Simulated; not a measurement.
# TePdS (model structure) sheet: optical absorption

Aim: how much light one layer of TePdS (model structure) absorbs, and at which energies. The cell was made here by substitution or stacking, whether or not such a phase is known.

Method: DFT, PBE, plane-wave PAW, default files, scalar-relativistic, independent-particle optical response without local fields.

## (1) The structure

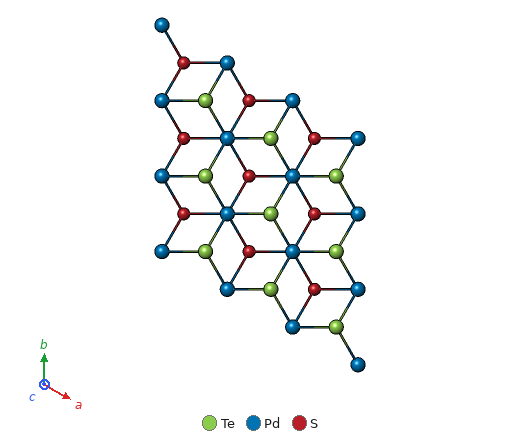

Start, viewed from above; tellurium green, palladium blue, sulfur red. 3×3×1 cells are drawn. Some periodic images of atoms are drawn too.

The cell holds 3 atoms: 1 Te, 1 Pd and 1 S. Cell: a = 3.794 Å, b = 3.794 Å, c = 28.949 Å, α = 90.0°, β = 90.0°, γ = 120.0°. All Se replaced by S in a single layer of TePdSe. Vacuum lies along c. The height across the vacuum is the one that the program set for its solve, not the one typed.

## (2) Relaxation

Spectra hang on bond lengths, so the cell is first brought to its minimum.

This step: DFT, PBE, plane-wave PAW, default files, scalar-relativistic, relaxation.

The input, input.yaml:

```yaml
crystal:
  lattice:
    - [3.7938896, 0.0, 0.0]
    - [-1.8969448, 3.28560478, 0.0]
    - [0.0, 0.0, 18.66527267]
  atoms:
    - { symbol: Te, position: [0.66666667, 0.33333333, 0.56896872] }
    - { symbol: Pd, position: [0.0, 0.0, 0.49652134] }
    - { symbol: S, position: [0.33333333, 0.66666667, 0.43103128] }
  periodic: [true, true, false]
kpoints:
  mp_grid: { grid: [8, 8, 1] }
scf:
  occupations: { method: fermi_dirac, width: 0.05 }
hamiltonian:
  xc: pbe
  pseudopotentials: { kind: paw }
output:
  forces: true
  stress: true
relax:
  f_tol: 0.02
  max_steps: 50
  cell: {}
```

Launch:

```sh
dft run input.yaml --threads 4 --pin off --max-ram 8192MiB --backend cpu --events-out ev --progress --plain --runs-dir out
```

Numbers of over 12 decimals in the logs are rounded to 6 here.

Output:

```text
Warning: crystal.periodic: the lattice vector that does not repeat stood 0.000° off the slab's normal, 18.665 Å along it as the deck builds it. The run solves the slab on a vector along the normal, 28.949 Å long, with every atom where it was (on the deck's vector they left 16.09 Å outside them, and the widest stretch free of ions among them is 1.35 Å). A fractional position that the run reports is one of the run's ce [...]
crystal.periodic: the lattice vector that does not repeat stood 0.000° off the slab's normal, 18.665 Å along it as the deck builds it. The run solves the slab on a vector along the normal, 28.949 Å long, with every atom where it was (on the deck's vector they left 16.09 Å outside them, and the widest stretch free of ions among them is 1.35 Å). A fractional position that the run reports is one of the run's cell, which [...]
Engine: dft, x86_64-unknown-linux-gnu
Pseudopotentials: kind: paw
Pseudopotential: Te, paw, valence charge 16, recommended cutoff 420 eV (normal), Te.paw
Pseudopotential: Pd, paw, valence charge 18, recommended cutoff 420 eV (normal), Pd.paw
Pseudopotential: S, paw, valence charge 6, recommended cutoff 420 eV (normal), S.paw
Functional definition: PBE
  parameter kappa = 0.804
  parameter beta = 0.066725
  exchange = pbe_x(kappa = kappa, mu = beta*pi^2/3)
  correlation = pbe_c(beta = beta)
Crystal: 3 atoms, lattice volume = 360.859 Å³
Basis set: ecut = 420 eV, 7057 PW (Γ), exchange–correlation on 54×54×400 points (8 copies of the dense FFT grid, shifted against one another)
Bands: 24, of which v1, the nominal top of the filled ones, is band 20 counted from 1 (19 counted from 0)
Symmetry: 6 space group operations
Space group: P3m1 (ITA 156), of the structure as read, at distance tolerance 7.1e-5 Å
k-points: 10 of 64 (time reversal used)
Non-local potential: Te, projectors of the file, l = 0: 2, l = 1: 2, l = 2: 2, l = 3: 2
Non-local potential: Pd, projectors of the file, l = 0: 2, l = 1: 2, l = 2: 2, l = 3: 1
Non-local potential: S, projectors of the file, l = 0: 2, l = 1: 2, l = 2: 2
PAW form: soft (Blöchl's): semilocal exchange-correlation on the pseudo side does not see the compensation charge
PAW one-centre angular grid: Te, 590 points (default); XC on 64 Gauss nodes
PAW one-centre angular grid: Pd, 590 points (default); XC on 64 Gauss nodes
PAW one-centre angular grid: S, 110 points (default); XC on 64 Gauss nodes
Initial density: superposition of atomic densities (neutral atoms: chi_scale 0, normalization atom), corrected by the library's trained network
Initial wavefunctions: pseudopotential atomic-orbital guess
Functional: x = pbe(κ = 0.804, μ = 0.219515), c = pbe(β = 0.066725)
SCF iter   1: F=—  HF=-14855.266874 eV  |F-HF|=—  |Δ(HF+E_count)|=         —  Δρ=1.80e-3  dr2=2.43e-2  ethr=1.77e-3  ⟨swp⟩=15.5  Hψ=1984  notcnv=0
preconditioner: auto → none  [insulator: Δε(μ)=0.749 eV  Ē_g=8.068 eV  σ=0.050 eV  W_gap=1.00  n_scr=16 (ndim 8)  ℏωp=9.2 eV  f_vac=0.777  D(μ)=0.01/eV (n_scr^D=0)  ε∞_Penn≈2.3]
SCF iter   2: F=—  HF=-14855.294948 eV  |F-HF|=—  |Δ(HF+E_count)|=   2.81e-2  Δρ=3.57e-3  dr2=3.52e-1  ethr=6.09e-5  ⟨swp⟩=4.4  Hψ=735  notcnv=0
SCF iter   3: F=—  HF=-14855.272293 eV  |F-HF|=—  |Δ(HF+E_count)|=   2.27e-2  Δρ=1.61e-3  dr2=8.00e-2  ethr=6.09e-5  ⟨swp⟩=5.3  Hψ=701  notcnv=0
SCF iter   4: F=—  HF=-14855.266495 eV  |F-HF|=—  |Δ(HF+E_count)|=   5.80e-3  Δρ=6.43e-4  dr2=1.88e-3  ethr=6.09e-5  ⟨swp⟩=2.6  Hψ=333  notcnv=0
SCF iter   5: F=—  HF=-14855.266488 eV  |F-HF|=—  |Δ(HF+E_count)|=   7.28e-6  Δρ=2.40e-4  dr2=1.89e-4  ethr=4.71e-6  ⟨swp⟩=3.0  Hψ=448  notcnv=0
SCF iter   6: F=—  HF=-14855.266605 eV  |F-HF|=—  |Δ(HF+E_count)|=   1.17e-4  Δρ=6.44e-5  dr2=7.82e-6  ethr=4.73e-7  ⟨swp⟩=3.2  Hψ=490  notcnv=0
SCF iter   7: F=—  HF=-14855.266539 eV  |F-HF|=—  |Δ(HF+E_count)|=   6.61e-5  Δρ=3.57e-5  dr2=4.33e-6  ethr=1.96e-8  ⟨swp⟩=3.7  Hψ=612  notcnv=0
SCF iter   8: F=—  HF=-14855.266542 eV  |F-HF|=—  |Δ(HF+E_count)|=   2.97e-6  Δρ=7.39e-6  dr2=1.57e-7  ethr=1.08e-8  ⟨swp⟩=2.4  Hψ=390  notcnv=0
SCF iter   9: F=-14855.266542 eV  HF=-14855.266542 eV  |F-HF|=1.21e-8  |Δ(HF+E_count)|=   3.99e-7  Δρ=2.96e-6  dr2=2.73e-8  ethr=2.50e-10  ⟨swp⟩=7.1  Hψ=1110  notcnv=0
SCF 1 converged in 9 iterations: F = -14855.266542 eV  dr2 = 2.73e-8
  greatest PAW one-centre occupation: 0.999 electrons in one spin orbital (limit 2), on the Pd atom at site 1 (counted from 0), in its partial waves of l = 0
relax step   1: F+E_penalty+E_count = -14855.26654229 eV  Δ(F+E_penalty+E_count) = +0.000e0 eV  max|allowed force component| = 1.035e0 eV/Å  Δτ_max = 0.0000 Å  P = +1.257 N/m  Ω = 360.859 Å³  fix = [c, alpha, beta]  reactions: c +0.000 N/m  (9 SCF iters, dr2 threshold 1.00e-7 eV, accepted)
Crystal: 3 atoms, lattice volume = 363.898 Å³
Basis set: ecut = 420 eV, 7105 PW (Γ), exchange–correlation on 54×54×400 points (8 copies of the dense FFT grid, shifted against one another)
Initial density: handed on by an earlier stage of this run
Initial wavefunctions: those handed on with the density
iter 1 solved again at ethr=1.86e-4 eV; its pass at ethr=3.10e-3 eV (dr2=7.42e-2 eV) is discarded
SCF iter   1: F=—  HF=-14855.293974 eV  |F-HF|=—  |Δ(HF+E_count)|=         —  Δρ=6.22e-3  dr2=7.32e-2  ethr=1.86e-4  ⟨swp⟩=2.3  Hψ=1838  notcnv=0
preconditioner: auto → LDOS  [insulator: Δε(μ)=0.348 eV  Ē_g=7.869 eV  σ=0.050 eV  W_gap=0.93  n_scr=16 (ndim 8)  ℏωp=9.1 eV  f_vac=0.773  D(μ)=0.18/eV (n_scr^D=2)  ε∞_Penn≈2.3  β→1.0]
SCF iter   2: F=—  HF=-14855.305388 eV  |F-HF|=—  |Δ(HF+E_count)|=   1.14e-2  Δρ=3.21e-3  dr2=1.12e-1  ethr=1.83e-4  ⟨swp⟩=3.3  Hψ=523  notcnv=0
SCF iter   3: F=—  HF=-14855.287829 eV  |F-HF|=—  |Δ(HF+E_count)|=   1.76e-2  Δρ=7.49e-4  dr2=6.98e-3  ethr=1.83e-4  ⟨swp⟩=3.2  Hψ=490  notcnv=0
SCF iter   4: F=—  HF=-14855.287433 eV  |F-HF|=—  |Δ(HF+E_count)|=   3.96e-4  Δρ=3.03e-4  dr2=9.98e-4  ethr=1.75e-5  ⟨swp⟩=2.8  Hψ=412  notcnv=0
SCF iter   5: F=—  HF=-14855.287322 eV  |F-HF|=—  |Δ(HF+E_count)|=   1.11e-4  Δρ=7.05e-5  dr2=1.78e-5  ethr=2.50e-6  ⟨swp⟩=2.4  Hψ=361  notcnv=0
SCF iter   6: F=—  HF=-14855.287209 eV  |F-HF|=—  |Δ(HF+E_count)|=   1.13e-4  Δρ=2.90e-5  dr2=2.85e-6  ethr=4.44e-8  ⟨swp⟩=3.0  Hψ=531  notcnv=0
SCF iter   7: F=—  HF=-14855.287209 eV  |F-HF|=—  |Δ(HF+E_count)|=   2.64e-7  Δρ=1.07e-5  dr2=3.23e-7  ethr=7.13e-9  ⟨swp⟩=2.6  Hψ=448  notcnv=0
SCF iter   8: F=-14855.287209 eV  HF=-14855.287209 eV  |F-HF|=2.83e-8  |Δ(HF+E_count)|=   7.37e-8  Δρ=3.26e-6  dr2=3.85e-8  ethr=7.50e-10  ⟨swp⟩=6.7  Hψ=1055  notcnv=0
SCF 2 converged in 8 iterations: F = -14855.287209 eV  dr2 = 3.85e-8
relax step   2: F+E_penalty+E_count = -14855.28720878 eV  Δ(F+E_penalty+E_count) = -2.067e-2 eV  max|allowed force component| = 5.689e-1 eV/Å  Δτ_max = 0.0952 Å  P = -1.289 N/m  Ω = 363.898 Å³  energy of the carried Pulay correction = -1.107e-4 eV  fix = [c, alpha, beta]  reactions: c -0.000 N/m  (8 SCF iters, dr2 threshold 3.00e-7 eV, accepted)
Crystal: 3 atoms, lattice volume = 362.771 Å³
Basis set: ecut = 420 eV, 7093 PW (Γ), exchange–correlation on 54×54×400 points (8 copies of the dense FFT grid, shifted against one another)
iter 1 solved again at ethr=2.50e-5 eV; its pass at ethr=3.10e-3 eV (dr2=1.00e-2 eV) is discarded
SCF iter   1: F=—  HF=-14855.311472 eV  |F-HF|=—  |Δ(HF+E_count)|=         —  Δρ=1.87e-3  dr2=9.38e-3  ethr=2.50e-5  ⟨swp⟩=2.9  Hψ=1645  notcnv=0
preconditioner: auto → none  [insulator: Δε(μ)=0.529 eV  Ē_g=7.999 eV  σ=0.050 eV  W_gap=0.99  n_scr=16 (ndim 8)  ℏωp=9.1 eV  f_vac=0.776  D(μ)=0.04/eV (n_scr^D=0)  ε∞_Penn≈2.3]
SCF iter   2: F=—  HF=-14855.321473 eV  |F-HF|=—  |Δ(HF+E_count)|=   1.00e-2  Δρ=2.41e-3  dr2=1.51e-1  ethr=2.34e-5  ⟨swp⟩=3.1  Hψ=479  notcnv=0  recentre
SCF iter   3: F=—  HF=-14855.311279 eV  |F-HF|=—  |Δ(HF+E_count)|=   1.02e-2  Δρ=1.46e-3  dr2=1.03e-2  ethr=2.34e-5  ⟨swp⟩=2.9  Hψ=462  notcnv=0
SCF iter   4: F=—  HF=-14855.310690 eV  |F-HF|=—  |Δ(HF+E_count)|=   5.89e-4  Δρ=1.07e-3  dr2=1.17e-3  ethr=2.34e-5  ⟨swp⟩=1.4  Hψ=292  notcnv=0
SCF iter   5: F=—  HF=-14855.310687 eV  |F-HF|=—  |Δ(HF+E_count)|=   3.04e-6  Δρ=6.77e-4  dr2=3.59e-4  ethr=2.93e-6  ⟨swp⟩=2.0  Hψ=352  notcnv=0
SCF iter   6: F=—  HF=-14855.310808 eV  |F-HF|=—  |Δ(HF+E_count)|=   1.21e-4  Δρ=1.19e-4  dr2=1.85e-4  ethr=8.97e-7  ⟨swp⟩=3.0  Hψ=476  notcnv=0
SCF iter   7: F=—  HF=-14855.310689 eV  |F-HF|=—  |Δ(HF+E_count)|=   1.19e-4  Δρ=4.58e-5  dr2=7.97e-6  ethr=4.63e-7  ⟨swp⟩=1.9  Hψ=287  notcnv=0
SCF iter   8: F=—  HF=-14855.310689 eV  |F-HF|=—  |Δ(HF+E_count)|=   6.53e-8  Δρ=1.60e-5  dr2=7.84e-7  ethr=1.99e-8  ⟨swp⟩=3.1  Hψ=476  notcnv=0
SCF iter   9: F=-14855.310689 eV  HF=-14855.310689 eV  |F-HF|=7.15e-8  |Δ(HF+E_count)|=   8.30e-8  Δρ=7.21e-6  dr2=1.21e-7  ethr=7.50e-10  ⟨swp⟩=6.8  Hψ=1053  notcnv=0
SCF 3 converged in 9 iterations: F = -14855.310689 eV  dr2 = 1.21e-7
relax step   3: F+E_penalty+E_count = -14855.31068863 eV  Δ(F+E_penalty+E_count) = -2.348e-2 eV  max|allowed force component| = 1.327e-1 eV/Å  Δτ_max = 0.0508 Å  P = -0.021 N/m  Ω = 362.771 Å³  energy of the carried Pulay correction = -6.978e-5 eV  fix = [c, alpha, beta]  reactions: c -0.000 N/m  (9 SCF iters, dr2 threshold 3.00e-7 eV, accepted)
[...]
relax step   4: F+E_penalty+E_count = -14855.31160035 eV  Δ(F+E_penalty+E_count) = -9.117e-4 eV  max|allowed force component| = 2.456e-2 eV/Å  Δτ_max = 0.0120 Å  P = +0.011 N/m  Ω = 361.671 Å³  energy of the carried Pulay correction = -2.969e-5 eV  fix = [c, alpha, beta]  reactions: c +0.000 N/m  (7 SCF iters, dr2 threshold 3.00e-7 eV, accepted)
[...]
relax step   5: F+E_penalty+E_count = -14855.31162516 eV  Δ(F+E_penalty+E_count) = -2.481e-5 eV  max|allowed force component| = 6.564e-4 eV/Å  Δτ_max = 0.0019 Å  P = +0.001 N/m  Ω = 361.876 Å³  energy of the carried Pulay correction = -3.718e-5 eV  fix = [c, alpha, beta]  reactions: c +0.000 N/m  (7 SCF iters, dr2 threshold 3.77e-8 eV, accepted)
Initial wavefunctions: pseudopotential atomic-orbital guess (no wavefunctions were taken with the density)
iter 1 solved again at ethr=2.01e-6 eV; its pass at ethr=3.10e-3 eV (dr2=8.03e-4 eV) is discarded
SCF iter   1: F=—  HF=-14855.310845 eV  |F-HF|=—  |Δ(HF+E_count)|=         —  Δρ=3.63e-5  dr2=1.42e-7  ethr=2.01e-6  ⟨swp⟩=4.4  Hψ=2828  notcnv=0
eigensolver tolerance schedule: the retry pair's looser diagonalisation over-reported the residual by 5642.60 of it (diagonalisation noise at an unbounded share of the residual, at the tolerance the schedule requests for it); recorded, not acted on — ethr = c·dr2/N_el stays at c = 1.0e-1
preconditioner: auto → none  [insulator: Δε(μ)=0.524 eV  Ē_g=7.990 eV  σ=0.050 eV  W_gap=0.99  n_scr=16 (ndim 8)  ℏωp=9.2 eV  f_vac=0.775  D(μ)=0.04/eV (n_scr^D=0)  ε∞_Penn≈2.3]
SCF iter   2: F=—  HF=-14855.311311 eV  |F-HF|=—  |Δ(HF+E_count)|=   4.66e-4  Δρ=1.87e-5  dr2=3.44e-7  ethr=3.56e-10  ⟨swp⟩=5.3  Hψ=816  notcnv=0
SCF iter   3: F=—  HF=-14855.311442 eV  |F-HF|=—  |Δ(HF+E_count)|=   1.31e-4  Δρ=1.48e-5  dr2=1.95e-6  ethr=3.56e-10  ⟨swp⟩=3.8  Hψ=529  notcnv=0  recentre
SCF iter   4: F=—  HF=-14855.311517 eV  |F-HF|=—  |Δ(HF+E_count)|=   7.54e-5  Δρ=1.01e-5  dr2=2.68e-7  ethr=3.56e-10  ⟨swp⟩=3.1  Hψ=379  notcnv=0
SCF iter   5: F=—  HF=-14855.311623 eV  |F-HF|=—  |Δ(HF+E_count)|=   1.06e-4  Δρ=3.74e-6  dr2=4.19e-9  ethr=3.56e-10  ⟨swp⟩=2.6  Hψ=319  notcnv=0
SCF iter   6: F=—  HF=-14855.311657 eV  |F-HF|=—  |Δ(HF+E_count)|=   3.39e-5  Δρ=8.60e-7  dr2=6.51e-10  ethr=1.05e-11  ⟨swp⟩=3.9  Hψ=518  notcnv=0
SCF iter   7: F=—  HF=-14855.311661 eV  |F-HF|=—  |Δ(HF+E_count)|=   3.68e-6  Δρ=2.21e-7  dr2=2.56e-10  ethr=1.63e-12  ⟨swp⟩=4.0  Hψ=562  notcnv=0
SCF iter   8: F=-14855.311661 eV  HF=-14855.311661 eV  |F-HF|=1.68e-8  |Δ(HF+E_count)|=   2.50e-7  Δρ=8.98e-8  dr2=1.87e-11  ethr=1.00e-12  ⟨swp⟩=8.5  Hψ=1680  notcnv=0
SCF 6 converged in 8 iterations: F = -14855.311661 eV  dr2 = 1.87e-11
relax step   6: F+E_penalty+E_count = -14855.31166111 eV  Δ(F+E_penalty+E_count) = -3.595e-5 eV  max|allowed force component| = 5.732e-4 eV/Å  Δτ_max = 0.0000 Å  P = +0.001 N/m  Ω = 361.876 Å³  fix = [c, alpha, beta]  reactions: c +0.000 N/m  stress off target by 1.10e-3 N/m on what of the cell is left free  SCF on the basis re-selected at this cell (its energy is not comparable with the rows above)  (8 SCF iters)
basis re-selected at this cell: Δ(F+E_penalty+E_count) = -3.595e-5 eV, ΔP = -0.000 N/m vs the last step (what re-selecting the basis moved, of the pressure what is left beyond the Pulay correction that the steps carried, after the strain that the cell walked since its last selection, with what the two solves' SCF thresholds leave and, on support functions, any second-order correction that the steps lacked; it is no m [...]
SCF converged after 8 iterations
Free energy (F): -14855.311661 eV
Harris-Foulkes:  -14855.311661 eV  (|F-HF|=1.68e-8)
Internal energy: -14855.310961 eV  (E = F + TS)
E sigma→0 (E₀):  -14855.311311 eV
Entropy (-TS):   -0.000700 eV (-0.233 meV/atom)
Fermi energy:    -5.182172 eV
--- Per-component energies (eV) ---
  E_band       = -1162.094661
  E_kinetic    = 797.510261
  E_local      = -73454.894377  (includes V_loc(G=0)·N_el)
  E_nonlocal   = -65.862365
  E_hartree    = 36337.882963
  E_xc         = -388.917662
  E_vxc        = -401.643898  (∫ρ·V_xc dr)
  E_paw        = -9011.934188  (= ΣΔE_a)
  E_vpaw       = -712.970376  (= ΣTr[D̂ρ^β])
  E_aug_tail   = 0.000021  (compensation charges beyond the density's cutoff)
  E_ewald      = 30930.904387
  E_smearing   = -0.000700  (= −TS)
  E_closure    = -0.000000  (closes the sum)
  Σ components = -14855.311661   (vs F -14855.311661, Δ=0.00e0)
--- Forces (eV/Å), atoms counted from 1 ---
  atom   1  Te     0.00000000     0.00000000    -0.00031571
  atom   2  Pd     0.00000000    -0.00000000     0.00057220
  atom   3  S     -0.00000000    -0.00000000    -0.00025948
  max |Σ_I F_I| component: 2.99e-6 eV/Å
--- 2D stress c σ (N/m, compression-positive) ---
        0.001100       0.000000       0.000000
       -0.000000       0.001100       0.000000
        0.000000       0.000000       0.000000
  P = ½ c Tr σ = 0.0011 N/m
--- Relaxed structure (5 steps of the walk, 5 accepted, 1 SCFs on fresh bases) ---
  F+E_penalty+E_count = -14855.31166111 eV   max|allowed force component| = 5.732e-4 eV/Å   (the final SCF, on the basis selected at the relaxed cell)
  cell:  # Å, volume = 361.8764 Å³
    - [3.799233, 0.0, 0]
    - [-1.899617, 3.290233, 0]
    - [0, 0, 28.949280]
  atoms:
    - { symbol: Te, position: [0.666667, 0.333333, 0.368493] }
    - { symbol: Pd, position: [1.6851954066809976e-18, 0, 0.318413] }
    - { symbol: S, position: [0.333333, 0.666667, 0.277988] }
```

Run time: 7 s. Hardware: 4 threads of Intel Xeon 6975P-C (Granite Rapids), shared host; peak memory 0.73 GiB.

With the open boundary the program solves in a cell lengthened to 28.9 Å along the normal; volumes below are of that cell.

Relaxation path:

```csv
step,energy less that of the first step (eV),largest force component (eV/Å),volume (Å³)
1,0.0000,1.0352,360.86
2,-0.0207,0.5689,363.90
3,-0.0441,0.1327,362.77
4,-0.0451,0.0246,361.67
5,-0.0451,0.0007,361.88
6*,-0.0451,0.0006,361.88
```

Relaxation steps marked * repeat the geometry before them on a plane-wave basis chosen anew for their cell, so energy and pressure can jump there.

Forces are held to the 6 operations that the run works with; a distortion that breaks them can't arise in this run.

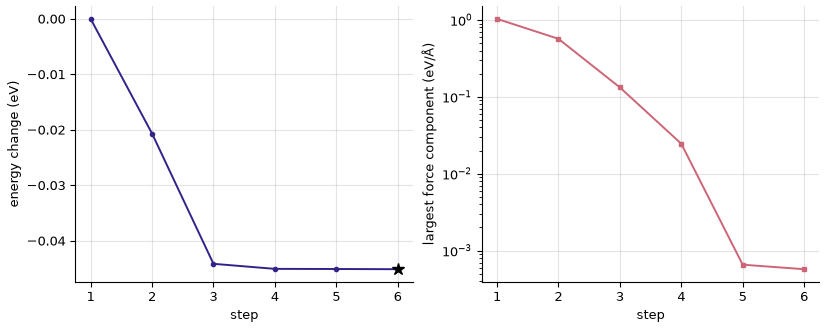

Energy and largest force along the relaxation. Stars mark steps on a basis chosen anew.

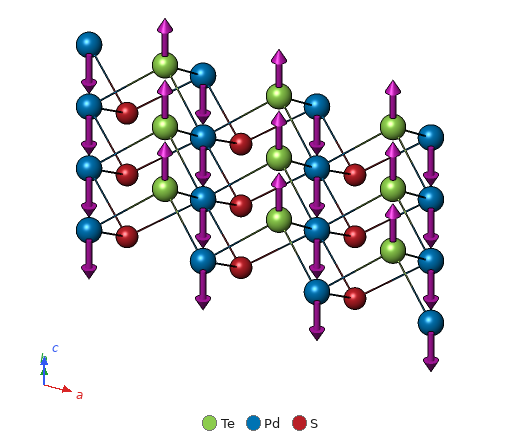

Displacements in the relaxation, exaggerated, measured against the changing cell; the longest in the cell stands for 0.05 Å. 3×3×1 cells are drawn. Some periodic images of atoms are drawn too.

```csv
cell as run,before,after,change
a (Å),3.794,3.799,+0.1 %
b (Å),3.794,3.799,+0.1 %
```

The atoms that moved most (Å, along periodic axes as changes of fractional coordinates times the final cell, across vacuum about the mean position):

```csv
atom,dx,dy,dz,length
Pd2,0.000,0.000,-0.050,0.050
Te1,0.000,0.000,0.048,0.048
```

Final coordinates:

```cif
data_structure
_symmetry_space_group_name_H-M 'P 1'
_symmetry_Int_Tables_number 1
_cell_length_a 3.7992
_cell_length_b 3.7992
_cell_length_c 28.9493
_cell_angle_alpha 90.000
_cell_angle_beta 90.000
_cell_angle_gamma 120.000
_cell_volume 361.88
loop_
_atom_site_label
_atom_site_type_symbol
_atom_site_fract_x
_atom_site_fract_y
_atom_site_fract_z
_atom_site_occupancy
Te1 Te 0.66667 0.33333 0.36849 1
Pd2 Pd 0.00000 0.00000 0.31841 1
S3 S 0.33333 0.66667 0.27799 1
```

The relaxation ends with a largest force component of 5.7e-4 eV/Å.

[end of part 1 of 2]

[Logs are printed without paths, hosts, clocks, repeated set-up lines and the standing remarks that a program may print on its own settings, such as how far it seeks lower states.]

[Hosts, paths, dates, database ids (printed as entryN), source tags and the programs' standing remarks are cut or masked in the printed files.]
